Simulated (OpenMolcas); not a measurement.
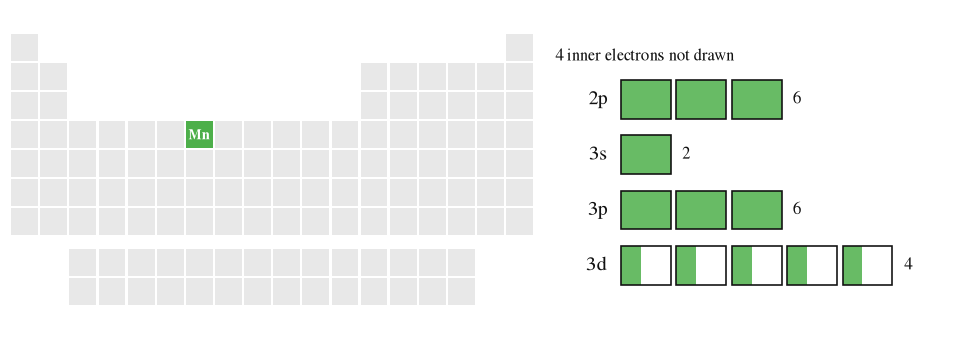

Left, the place of manganese in the periodic table; right, the outer shells of the leading configuration of the lowest level: a box for each of the 2l + 1 orbitals, shaded by the share of the shell that is filled, with the electron count at the right.

## Run report: Mn³⁺, multiconfigurational calculation (part 1 of 2)

- system: Mn³⁺, among 2 point charges of −2.5 e at 1.69 Å, linear (D∞h), whose field is part of the energies.
- method: state-averaged CASSCF, active space 4 electrons in the shell 3d, basis ANO-RCC-VDZP, DKH2 scalar Hamiltonian, spin-orbit coupling by RASSI with atomic mean-field integrals (OpenMolcas)

**Input**
```
&GATEWAY
Coord
1

Mn 0.0 0.0 0.0
Basis=ANO-RCC-VDZP
Group=XYZ
NoMove
AngMom=0.0 0.0 0.0
AMFI
XField
1 Angstrom 0
0.000000 0.000000 1.690000 -2.500000
&SEWARD
&RASSCF
FileOrb=start.orb
Symmetry=1
Spin=5
nActEl=4 0 0
Inactive=3 6
Ras2=5 0
CIRoot=5 5 1
SDav=5
CIMx=300
Iter=120 100
PrWF=0.3
OrbListing=Nothing
MaxOrb=0
>>> COPY $Project.JobIph JOB001
&RASSCF
FileOrb=start.orb
Symmetry=1
Spin=3
nActEl=4 0 0
Inactive=3 6
Ras2=5 0
CIRoot=45 45 1
SDav=45
CIMx=300
Iter=120 100
PrWF=0.3
OrbListing=Nothing
MaxOrb=0
>>> COPY $Project.JobIph JOB002
&RASSCF
FileOrb=start.orb
Symmetry=1
Spin=1
nActEl=4 0 0
Inactive=3 6
Ras2=5 0
CIRoot=50 50 1
SDav=50
CIMx=300
Iter=120 100
PrWF=0.3
OrbListing=Nothing
MaxOrb=0
>>> COPY $Project.JobIph JOB003
&RASSI
NrOfJobIphs=3 5 45 50
1 2 3 4 5
1 2 3 4 5 6 7 8 9 10 11 12 13 14 15 16 17 18 19 20 21 22 23 24 25 26 27
28 29 30 31 32 33 34 35 36 37 38 39 40 41 42 43 44 45
1 2 3 4 5 6 7 8 9 10 11 12 13 14 15 16 17 18 19 20 21 22 23 24 25 26 27
28 29 30 31 32 33 34 35 36 37 38 39 40 41 42 43 44 45 46 47 48 49 50
IphNames
JOB001
JOB002
JOB003
EJob
SpinOrbit
DIPRint=1.0
SOCoupling=1000.0
Subsets=2
Property=9
'ANGMOM' 1 'ANGMOM' 2 'ANGMOM' 3 'MLTPL  1' 1 'MLTPL  1' 2 'MLTPL  1' 3
'AMFI' 1 'AMFI' 2 'AMFI' 3
SOProperty=3
'ANGMOM' 1 'ANGMOM' 2 'ANGMOM' 3
```

The file start.orb holds starting orbitals from an earlier step. A driver script formed the levels outside the program, from RASSI's spin-orbit matrix and the active-space energies, averaged over the components of each term or state.

Run as:
```bash
OMP_NUM_THREADS=1 MOLCAS_MEM=1689 MOLCAS_PROJECT=a pymolcas a.inp > a.log  # once for each step of the input, in one work folder
```

**The program's output (extracts)**
```
--- SEWARD ---
Basis set label: MN.ANO-RCC...5S4P2D1F.

      Electronic valence basis set:
      ------------------
      Associated Effective Charge  25.000000 au
      Associated Actual Charge     25.000000 au
      Nuclear Model: Point charge

      Shell  nPrim  nBasis  Cartesian Spherical Contaminant
         s      21       5        X
         p      15       4        X
         d      10       2                 X
         f       6       1                 X
                  Relativistic Douglas-Kroll-Hess integrals:
                    - DKH order of Hamiltonian: 2
                    - DKH order of Properties : 0
                  Atomic mean-field integrals
--- RASSCF ---
Wave function specifications:
      -----------------------------

      Number of closed shell electrons          18
      Number of electrons in active shells       4
      Max number of holes in RAS1 space          0
      Max nr of electrons in RAS3 space          0
      Number of inactive orbitals                9
      Number of active orbitals                  5
      Number of secondary orbitals              20
      Spin quantum number                      2.0
      State symmetry                             1
Orbital specifications:
      -----------------------

      Symmetry species                           1   2
                                                ag  au
      Frozen orbitals                            0   0
      Inactive orbitals                          3   6
      Active orbitals                            5   0
      RAS1 orbitals                              0   0
      RAS2 orbitals                              5   0
      RAS3 orbitals                              0   0
      Secondary orbitals                         7  13
      Deleted orbitals                           0   0
      Number of basis functions                 15  19
      Number of CSFs                             5
      Number of root(s) required                 5
      Iter CI   SX   CI       RASSCF       Energy    max ROT     max BLB   max BLB  Level Ln srch  Step   QN
          iter iter root      energy       change     param      element    value   shift minimum  type update
 Nr of preliminary CI iterations:   1
      Total energies have been shifted. Add                -1000.00 au
        1   1    8    0  -159.92866481    0.00E+00  -1.90E-01*   6  12 2 -4.07E-01*  0.05   0.00    SX    NO
        2   1    8    0  -160.10802032   -1.79E-01*  9.07E-02    4  10 2  2.19E-01*  0.27   0.00    SX    NO
        3   1    7    0  -160.12873657   -2.07E-02*  3.28E-02    6  12 2 -8.21E-02*  0.12   0.00    SX    NO
        4   1    7    0  -160.13189596   -3.16E-03*  3.37E-02    4  10 2  4.30E-02*  0.19   0.00    SX    NO
        5   1    7    0  -160.13293537   -1.04E-03*  1.19E-02    6  12 2 -2.38E-02*  0.15   0.65    QN   YES
        6   1    6    0  -160.13338776   -4.52E-04* -8.18E-04    6  12 2 -1.12E-03*  0.16   1.02    QN   YES
        7   1    5    0  -160.13338836   -6.02E-07* -2.85E-04    6  10 1 -1.60E-04*  0.16   0.85    QN   YES
        8   1    5    0  -160.13338842   -6.21E-08* -3.19E-05    4  10 2  2.00E-05   0.16   1.02    QN   YES
        9   1    4    0  -160.13338843   -1.03E-09  -5.69E-06    6  12 2 -2.91E-06   0.16   1.11    QN   YES
      Convergence after  9 iterations
       10   1    4    0  -160.13338843   -1.73E-11  -5.69E-06    3   6 1 -2.54E-07   0.16   1.11    QN   YES
      Natural orbitals and occupation numbers for root  1
      sym 1:   1.000000   0.000000   1.000000   1.000000   1.000000
      Natural orbitals and occupation numbers for root  2
      sym 1:   1.000000   1.000000   1.000000   0.000000   1.000000
      Natural orbitals and occupation numbers for root  3
      sym 1:   1.000000   1.000000   0.000000   1.000000   1.000000
::    RASSCF root number  1 Total energy:  -1160.18567313
::    RASSCF root number  2 Total energy:  -1160.15437104
::    RASSCF root number  3 Total energy:  -1160.15437104
::    RASSCF root number  4 Total energy:  -1160.08626346
::    RASSCF root number  5 Total energy:  -1160.08626346
--- RASSCF ---
Wave function specifications:
      -----------------------------

      Number of closed shell electrons          18
      Number of electrons in active shells       4
      Max number of holes in RAS1 space          0
      Max nr of electrons in RAS3 space          0
      Number of inactive orbitals                9
      Number of active orbitals                  5
      Number of secondary orbitals              20
      Spin quantum number                      1.0
      State symmetry                             1
Orbital specifications:
      -----------------------

      Symmetry species                           1   2
                                                ag  au
      Frozen orbitals                            0   0
      Inactive orbitals                          3   6
      Active orbitals                            5   0
      RAS1 orbitals                              0   0
      RAS2 orbitals                              5   0
      RAS3 orbitals                              0   0
      Secondary orbitals                         7  13
      Deleted orbitals                           0   0
      Number of basis functions                 15  19
      Number of CSFs                            45
      Number of root(s) required                45
      Iter CI   SX   CI       RASSCF       Energy    max ROT     max BLB   max BLB  Level Ln srch  Step   QN
          iter iter root      energy       change     param      element    value   shift minimum  type update
 Nr of preliminary CI iterations:   1
      Total energies have been shifted. Add                -1000.00 au
        1   1    8    0  -159.97257381    0.00E+00   2.02E-02    4  11 1 -1.64E-02*  0.14   0.00    SX    NO
        2   1    8    0  -159.97378704   -1.21E-03* -7.43E-03    6  12 2 -2.36E-02*  0.11   0.00    SX    NO
        3   1    7    0  -159.97398132   -1.94E-04* -5.91E-03    4  11 2  9.85E-03*  0.12   0.00    SX    NO
        4   1    7    0  -159.97404591   -6.46E-05* -3.08E-03    6  12 2 -6.83E-03*  0.11   0.00    SX    NO
        5   1    7    0  -159.97406861   -2.27E-05* -1.27E-03    4  11 2  3.96E-03*  0.12   0.62    QN   YES
        6   1    5    0  -159.97408220   -1.36E-05* -3.84E-05    5  13 1  1.78E-05   0.12   1.01    QN   YES
        7   1    5    0  -159.97408221   -3.54E-09  -1.06E-05    6  12 2 -9.79E-06   0.12   1.20    QN   YES
      Convergence after  7 iterations
        8   1    5    0  -159.97408221   -1.79E-10  -1.06E-05    6  12 2 -1.18E-06   0.12   1.20    QN   YES
      Natural orbitals and occupation numbers for root  1
      sym 1:   1.293802   0.182374   0.615011   0.615011   1.293802
      Natural orbitals and occupation numbers for root  2
      sym 1:   1.293802   0.182374   0.615011   0.615011   1.293802
      Natural orbitals and occupation numbers for root  3
      sym 1:   1.355953   0.254159   0.509984   0.523225   1.356680
::    RASSCF root number  1 Total energy:  -1160.08496902
::    RASSCF root number  2 Total energy:  -1160.08496902
::    RASSCF root number  3 Total energy:  -1160.07485917
::    RASSCF root number  4 Total energy:  -1160.07485917
::    RASSCF root number  5 Total energy:  -1160.07418978
::    RASSCF root number  6 Total energy:  -1160.07418978
::    RASSCF root number  7 Total energy:  -1160.07383257
::    RASSCF root number  8 Total energy:  -1160.07383257
::    RASSCF root number  9 Total energy:  -1160.05536901
::    RASSCF root number 10 Total energy:  -1160.05323933
::    RASSCF root number 11 Total energy:  -1160.05323933
::    RASSCF root number 12 Total energy:  -1160.05056635
::    RASSCF root number 13 Total energy:  -1160.05056635
::    RASSCF root number 14 Total energy:  -1160.04172568
::    RASSCF root number 15 Total energy:  -1160.03784054
::    RASSCF root number 16 Total energy:  -1160.03784054
::    RASSCF root number 17 Total energy:  -1160.02804096
::    RASSCF root number 18 Total energy:  -1160.02804096
::    RASSCF root number 19 Total energy:  -1160.02397276
::    RASSCF root number 20 Total energy:  -1160.02223229
::    RASSCF root number 21 Total energy:  -1160.02223229
::    RASSCF root number 22 Total energy:  -1159.99276201
::    RASSCF root number 23 Total energy:  -1159.99091880
::    RASSCF root number 24 Total energy:  -1159.99091880
::    RASSCF root number 25 Total energy:  -1159.97173200
::    RASSCF root number 26 Total energy:  -1159.97173200
::    RASSCF root number 27 Total energy:  -1159.96628097
::    RASSCF root number 28 Total energy:  -1159.96628097
::    RASSCF root number 29 Total energy:  -1159.96606280
::    RASSCF root number 30 Total energy:  -1159.96606280
--- RASSCF ---
Wave function specifications:
      -----------------------------

      Number of closed shell electrons          18
      Number of electrons in active shells       4
      Max number of holes in RAS1 space          0
      Max nr of electrons in RAS3 space          0
      Number of inactive orbitals                9
      Number of active orbitals                  5
      Number of secondary orbitals              20
      Spin quantum number                      0.0
      State symmetry                             1
Orbital specifications:
      -----------------------

      Symmetry species                           1   2
                                                ag  au
      Frozen orbitals                            0   0
      Inactive orbitals                          3   6
      Active orbitals                            5   0
      RAS1 orbitals                              0   0
      RAS2 orbitals                              5   0
      RAS3 orbitals                              0   0
      Secondary orbitals                         7  13
      Deleted orbitals                           0   0
      Number of basis functions                 15  19
      Number of CSFs                            50
      Number of root(s) required                50
      Iter CI   SX   CI       RASSCF       Energy    max ROT     max BLB   max BLB  Level Ln srch  Step   QN
          iter iter root      energy       change     param      element    value   shift minimum  type update
 Nr of preliminary CI iterations:   1
      Total energies have been shifted. Add                -1000.00 au
        1   1    8    0  -159.89518746    0.00E+00   1.25E-02    6  12 1 -7.96E-03*  0.11   0.00    SX    NO
        2   1    8    0  -159.89548449   -2.97E-04* -4.00E-03    6  12 2 -1.23E-02*  0.09   0.00    SX    NO
        3   1    7    0  -159.89553712   -5.26E-05* -3.66E-03    5  10 2  5.57E-03*  0.10   0.00    SX    NO
        4   1    7    0  -159.89555609   -1.90E-05* -1.97E-03    6  12 2 -3.94E-03*  0.09   0.00    SX    NO
        5   1    7    0  -159.89556341   -7.32E-06* -8.21E-04    4  11 2  2.40E-03*  0.10   0.61    QN   YES
        6   1    5    0  -159.89556832   -4.92E-06* -2.16E-05    5  13 1  7.83E-06   0.10   1.01    QN   YES
        7   1    4    0  -159.89556832   -7.12E-10  -5.85E-06    6  12 2 -4.48E-06   0.10   1.25    QN   YES
      Convergence after  7 iterations
        8   1    4    0  -159.89556832   -4.23E-11  -5.85E-06    6  12 2 -4.03E-07   0.10   1.25    QN   YES
      Natural orbitals and occupation numbers for root  1
      sym 1:   1.000000   1.000000   1.000000   1.000000   0.000000
      Natural orbitals and occupation numbers for root  2
      sym 1:   1.000000   1.000000   1.000000   1.000000   0.000000
      Natural orbitals and occupation numbers for root  3
      sym 1:   1.340844   0.558372   0.558372   1.340844   0.201568
::    RASSCF root number  1 Total energy:  -1160.02894887
::    RASSCF root number  2 Total energy:  -1160.02894887
::    RASSCF root number  3 Total energy:  -1160.02612724
::    RASSCF root number  4 Total energy:  -1160.01722998
::    RASSCF root number  5 Total energy:  -1160.01722998
::    RASSCF root number  6 Total energy:  -1160.01206843
::    RASSCF root number  7 Total energy:  -1160.01206843
::    RASSCF root number  8 Total energy:  -1160.00673629
::    RASSCF root number  9 Total energy:  -1160.00673629
::    RASSCF root number 10 Total energy:  -1159.99890693
::    RASSCF root number 11 Total energy:  -1159.99890693
::    RASSCF root number 12 Total energy:  -1159.98829442
::    RASSCF root number 13 Total energy:  -1159.98829442
::    RASSCF root number 14 Total energy:  -1159.98777954
::    RASSCF root number 15 Total energy:  -1159.98520395
::    RASSCF root number 16 Total energy:  -1159.98520395
::    RASSCF root number 17 Total energy:  -1159.98310050
::    RASSCF root number 18 Total energy:  -1159.98310050
::    RASSCF root number 19 Total energy:  -1159.97565950
::    RASSCF root number 20 Total energy:  -1159.97565950
::    RASSCF root number 21 Total energy:  -1159.96482435
::    RASSCF root number 22 Total energy:  -1159.96482435
::    RASSCF root number 23 Total energy:  -1159.95241219
::    RASSCF root number 24 Total energy:  -1159.95067216
::    RASSCF root number 25 Total energy:  -1159.95067216
::    RASSCF root number 26 Total energy:  -1159.93602263
::    RASSCF root number 27 Total energy:  -1159.93602263
::    RASSCF root number 28 Total energy:  -1159.93097953
::    RASSCF root number 29 Total energy:  -1159.93097953
::    RASSCF root number 30 Total energy:  -1159.88241057
```

(Continued in part 2.) Outcome of the run: converged.

Run time: the OpenMolcas run behind this took 11 s of wall time on one thread of AMD EPYC 9R45 (Zen 5). The host was shared with other jobs.
